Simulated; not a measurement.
# Single-point calculation, with input and output: Ca

The run: single-point calculation of Ca (Fm-3m, 1 atom in the cell). Method and program: DFT, PBE, all-electron LAPW, scalar-relativistic, no spin polarisation.

The structure derives from an entry of the Crystallography Open Database. It belongs to a series of runs on one base structure; here: plane-wave cutoff typed as 320 eV. Figures and captions count atoms from 1; the log counts them from 0 in places.

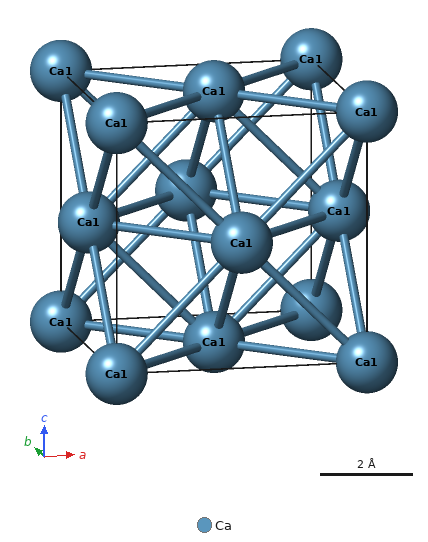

Figure 1. The input geometry (ball-and-stick view of the cell 4 times as large as that of the calculation, set on its symmetry axes, seen at an oblique angle; atoms are numbered from 1 in the order of the input).

**Results in brief**

```csv
quantity,value
outcome,converged
space group (tolerance 0.01 Å),Fm-3m (225)
electrons in bands (core shells apart),10
free energy,−18514.4730 eV
Fermi energy,4.990 eV
pressure,−0.56 GPa
largest force (length of the vector),under 0.001 eV/Å
hardware,"1 thread of an Arm (aarch64) CPU, shared host"
wall time,9.1 s
peak memory,0.42 GiB
```

**The input**
```yaml
crystal:
  lattice:
    - [0.0, 2.7942, 2.7942]
    - [2.7942, 0.0, 2.7942]
    - [2.7942, 2.7942, 0.0]
  atoms:
    - { symbol: Ca, position: [0.0, 0.0, 0.0] }
kpoints:
  mp_grid: { grid: [11, 11, 11] }
scf:
  occupations: { method: fermi_dirac, width: 0.05 }
hamiltonian:
  xc: pbe
  pseudopotentials: { kind: all_electron, lapw: { basis_error: 0.001 } }
output:
  forces: true
  stress: true
  eigenvalues: true
basis:
  ecutwfc: 320
```

**Log**
```
LAPW: plane waves up to 9.165 Å⁻¹, error target 1.0e-3 eV per atom; small_component_spin mean_spin; the cutoff is typed (target and bands ask for 78.9 eV, largest radius times wave number 18.1, largest estimated error of a free atom 8.0e-11 eV); Ca in spheres of 1.976 Å, 10 of its electrons in bands, Dirac shells [] (how accurate: hamiltonian.pseudopotentials.lapw.basis_error, Limitations)
Engine: dft, aarch64-unknown-linux-gnu
Pseudopotentials: kind: all_electron
Pseudopotential: Ca, LAPW, valence charge 10, lapw/all_electron/scalar/gaussian/Ca, Koelling and Harmon's equation, gaussian nucleus
Functional definition: PBE
  parameter kappa = 0.804
  parameter beta = 0.06672455060314922
  exchange = pbe_x(kappa = kappa, mu = beta*pi^2/3)
  correlation = pbe_c(beta = beta)
Crystal: 1 atoms, lattice volume = 43.632 Å³
Basis set: ecut = 319.99999999999994 eV, 537 PW (Γ), exchange–correlation at level 2
Bands: 9, of which v1, the nominal top of the filled ones, is band 5 counted from 1 (4 counted from 0)
Symmetry: 48 space group operations
Space group: Fm-3m (ITA 225), of the structure as read, at distance tolerance 3.5e-5 Å
k-points: 56 of 1331
Non-local potential: Ca, projectors of the file, none
Initial density: superposition of atomic densities (chi_scale 0.1, normalization cell)
Initial wavefunctions: plane waves of lowest kinetic energy (no species holds an atomic orbital)
Functional: x = pbe(κ = 0.804, μ = 0.2195149727645171), c = pbe(β = 0.06672455060314922)
iter 1 solved again at ethr=9.50e-5 eV; its pass at ethr=1.00e-1 eV (dr2=9.50e-3 eV) is discarded
SCF iter   1: F=—  HF=-18514.467955 eV  |F-HF|=—  |Δ(HF+E_count)|=         —  Δρ=3.42e-3  dr2=9.50e-3  ethr=9.50e-5  ⟨swp⟩=3.4  Hψ=4017  notcnv=0
preconditioner: auto → none  [metal: Δε(μ)=0.090 eV  Ē_g=3.442 eV  σ=0.050 eV  W_gap=0.39  n_scr=8 (ndim 8)  ℏωp=8.0 eV  f_vac=0.000  D(μ)=1.41/eV (n_scr^D=14)  sad-step TF]
SCF iter   2: F=—  HF=-18514.470279 eV  |F-HF|=—  |Δ(HF+E_count)|=   2.32e-3  Δρ=2.73e-3  dr2=6.31e-3  ethr=9.50e-5  ⟨swp⟩=2.0  Hψ=1583  notcnv=0
iter 3 solved again at ethr=3.86e-6 eV; its pass at ethr=6.31e-5 eV (dr2=3.86e-4 eV) is discarded
SCF iter   3: F=—  HF=-18514.472912 eV  |F-HF|=—  |Δ(HF+E_count)|=   2.63e-3  Δρ=6.61e-4  dr2=3.86e-4  ethr=3.86e-6  ⟨swp⟩=2.0  Hψ=2604  notcnv=0
SCF iter   4: F=—  HF=-18514.472964 eV  |F-HF|=—  |Δ(HF+E_count)|=   5.25e-5  Δρ=3.35e-5  dr2=7.30e-7  ethr=3.86e-6  ⟨swp⟩=2.0  Hψ=1590  notcnv=0
SCF iter   5: F=-18514.472967 eV  HF=-18514.472967 eV  |F-HF|=1.95e-8  |Δ(HF+E_count)|=   2.79e-6  Δρ=5.99e-6  dr2=2.90e-8  ethr=7.30e-9  ⟨swp⟩=2.9  Hψ=1645  notcnv=0
SCF 1 converged in 5 iterations: F = -18514.472967 eV  dr2 = 2.90e-8
```

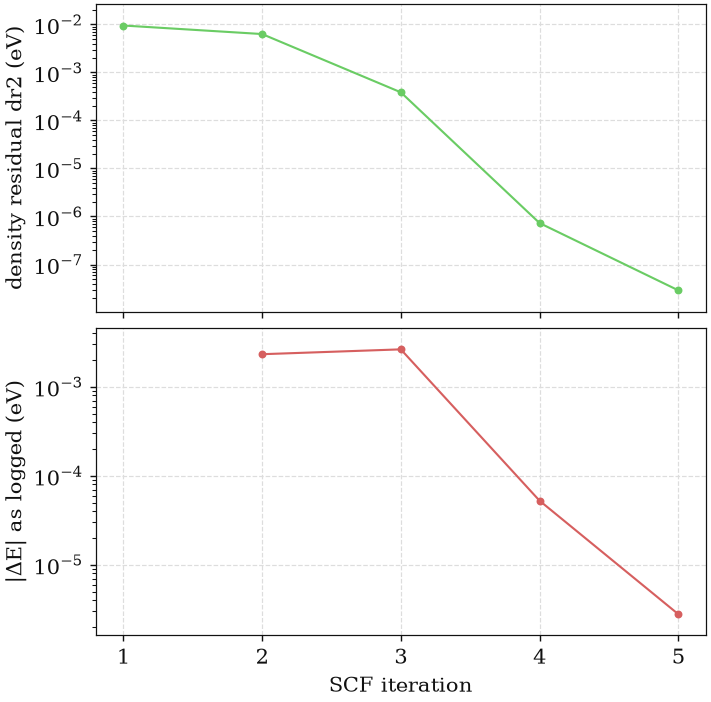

Figure 2. Convergence of the self-consistent field: density residual dr2 and size of the energy change against the SCF iteration. The residual falls at every step.

```
SCF converged after 5 iterations
Free energy (F): -18514.472967 eV
Harris-Foulkes:  -18514.472967 eV  (|F-HF|=1.95e-8)
Internal energy: -18514.461803 eV  (E = F + TS)
E sigma→0 (E₀):  -18514.467385 eV
Entropy (-TS):   -0.011164 eV (-11.164 meV/atom)
Fermi energy:    4.990246 eV
--- Per-component energies (eV) ---
  E_band       = -175.360523
  E_kinetic    = 18658.354447
  E_xc         = -982.931557
  E_electrostatic = -36189.884693  (all electrons and nuclei)
  E_smearing   = -0.011164  (= −TS)
  E_closure    = 0.000000  (closes the sum)
  E_atoms      = -18512.560587  (free atoms, spherical and without spin; not in F)
  Σ components = -18514.472967   (vs F -18514.472967, Δ=0.00e0)
  Basis errors (estimates in eV, not in F): energy 4.9e-6 per atom: plane waves 4.1e-9 (3.6e-9 summed), levels above the bands 6.1e-30, relativity 8.0e-9, radial functions 4.9e-6, core shells 5.2e-11; eigenvalues (radial functions only) 1.1e-6; not estimated: angular momenta, meshes, grids; target (lapw.basis_error) 1.0e-3; muffin-tin radii Ca 1.976 Å
--- Forces (eV/Å), atoms counted from 1 ---
  atom   1  Ca    -0.00000000     0.00000000     0.00000000
  max |Σ_I F_I| component: 2.79e-31 eV/Å
--- Stress (GPa, compression-positive) ---
       -0.556746      -0.000000       0.000000
       -0.000000      -0.556746       0.000000
        0.000000       0.000000      -0.556746
  P = ⅓ Tr σ = -0.5567 GPa (-5.567 kbar)
--- Band table (eV; the first three rows and the last of 56) ---
  k-point 0: bands = ["-37.1150", "-18.0324", "-18.0324", "-18.0324", "1.0308", "7.2828", "7.2828", "7.2828", "8.3083"]
  k-point 1: bands = ["-37.1141", "-18.0422", "-18.0338", "-18.0338", "1.1678", "7.1373", "7.3332", "7.3332", "8.2655"]
  k-point 2: bands = ["-37.1116", "-18.0683", "-18.0374", "-18.0374", "1.5686", "6.7618", "7.4205", "7.4205", "8.2257"]
  k-point 55: bands = ["-37.0998", "-18.1159", "-18.1093", "-18.0755", "5.1580", "5.6106", "5.7027", "7.5764", "9.0483"]
```
